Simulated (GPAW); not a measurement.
Consider LiTaO3 (R3c).

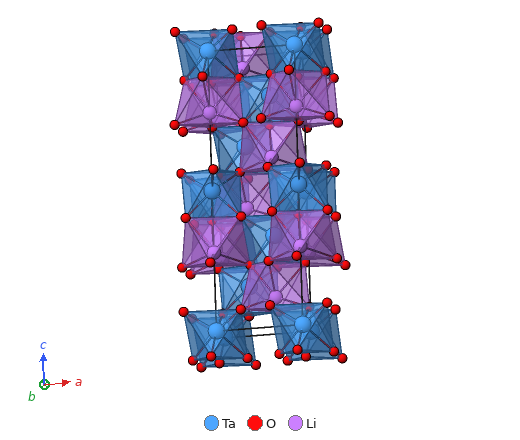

The structure (tantalum blue, oxygen red, lithium purple). Some periodic images of atoms are drawn too.

```xyz
10
Lattice="2.5770 1.4878 4.5943 -2.5770 1.4878 4.5943 0.0000 -2.9757 4.5943" Properties=species:S:1:pos:R:3 pbc="T T T"
Ta    0.0000    0.0000    6.8791
Ta    0.0000    0.0000   13.7706
O    -1.6422    0.2208    5.9294
O     1.0123    1.3118    5.9294
O     0.6299   -1.5326    5.9294
O     1.5647   -0.1760    8.2266
O    -0.6299    1.4430    8.2266
O    -0.9348   -1.2670    8.2266
Li    0.0000    0.0000    3.0212
Li    0.0000    0.0000    9.9127
```

Absorber: atom 9, with 3 O at 2.04 Å and 3 O at 2.31 Å (strongly distorted octahedral, site symmetry 3). Method: GPAW, LDA, full core hole (charged cell), 10-atom cell with 5.2 Å between holes, 5×5×5 k points, dipole transitions, Gaussian full width 0.9 eV up to 4 eV, rising linearly to 3.5 eV at 25 eV, without spin-orbit coupling.

Predict the near-edge structure at the Li K edge.

Main maxima up to 24 eV above the zero (height): 4.9 eV (4.40) and 11.8 eV (0.87). A K edge sees empty p states on the absorber. The total-energy difference plus the lowest empty eigenvalue puts the zero at 57.94 eV. One term is added: -3.34 eV, since the hole is spin-paired here and a spin-polarised one costs that much less in the free atom (computed apart). The photon energy is then 54.60 eV. The tabulated edge of the element is 54.7 eV. The functional and the charged cell's background leave an error in such absolute values: in the free atom LDA prices this hole 1.0 eV below PBE (computed apart), and PBE is itself good to a few eV.

The Li K spectrum (energy from the lowest empty level; intensity scaled to a mean of 1 over the first 20 eV; polarised curves are means over the symmetry-equivalent atoms):

| E (eV) | isotropic | ε ⊥ c | ε ∥ c |
| --- | --- | --- | --- |
| -2.0 | 0.00 | 0.00 | 0.00 |
| -0.5 | 0.01 | 0.01 | 0.01 |
| 1.0 | 0.21 | 0.22 | 0.19 |
| 2.5 | 0.23 | 0.20 | 0.29 |
| 4.0 | 2.24 | 1.28 | 4.16 |
| 5.5 | 3.47 | 4.22 | 1.98 |
| 7.0 | 1.77 | 2.26 | 0.78 |
| 8.5 | 0.72 | 0.76 | 0.64 |
| 10.0 | 0.47 | 0.52 | 0.38 |
| 11.5 | 0.86 | 0.87 | 0.82 |
| 13.0 | 0.79 | 0.76 | 0.86 |
| 14.5 | 0.68 | 0.76 | 0.52 |
| 16.0 | 0.56 | 0.59 | 0.51 |
| 17.5 | 0.41 | 0.36 | 0.50 |
| 19.0 | 0.35 | 0.33 | 0.39 |
| 20.5 | 0.38 | 0.40 | 0.35 |
| 22.0 | 0.40 | 0.41 | 0.38 |
| 23.5 | 0.38 | 0.36 | 0.42 |
| 25.0 | 0.36 | 0.31 | 0.45 |
| 26.5 | 0.37 | 0.29 | 0.52 |
| 28.0 | 0.39 | 0.30 | 0.57 |
| 29.5 | 0.41 | 0.35 | 0.52 |
| 31.0 | 0.42 | 0.40 | 0.48 |

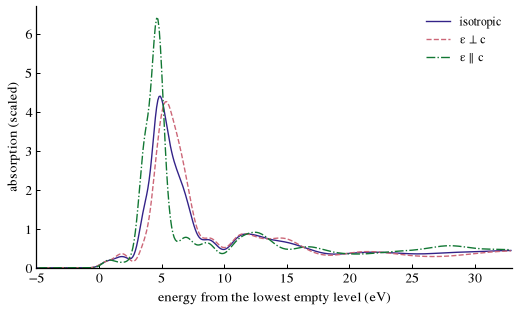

The Li K edge.

The holes are only 5.2 Å apart, so the shape is probably not converged with cell size; no larger cell was run here. The mesh is coarse (0.30 Å⁻¹ between points), so small maxima may be mesh ripples. The structure is a published determination, not relaxed.

What the underlying runs cost (GPAW, LDA, LiTaO3, 10 atoms, cutoff 500 eV), all on 4 MPI ranks of Intel Xeon Platinum 8488C (Sapphire Rapids), shared host:

| run | k-mesh | spectrum's k-mesh | empty bands | core hole | wall time |
| --- | --- | --- | --- | --- | --- |
| SCF | 6×6×6 | – | – | – | 88 s |
| core-level spectrum | 4×4×4 | 5×5×5 | 76 | FCH | 80 s |

[Banner, clock and machine lines of the logs are left out without a mark of their own.]

[Logs are printed without paths, hosts, clocks, repeated set-up lines and the standing remarks that a program may print on its own settings, such as how far it seeks lower states.]

[Hosts, paths, dates, database ids (printed as entryN), source tags and the programs' standing remarks are cut or masked in the printed files.]

[Lists of maxima count a maximum above −3 eV only where it reaches 4 % of the highest in the window and stands out from its surroundings by 2 % of it (1.5 % where it reaches 55 %); shoulders and weaker maxima are passed over, and of the rest the first, up to two pre-edge ones and the few strongest are named.]
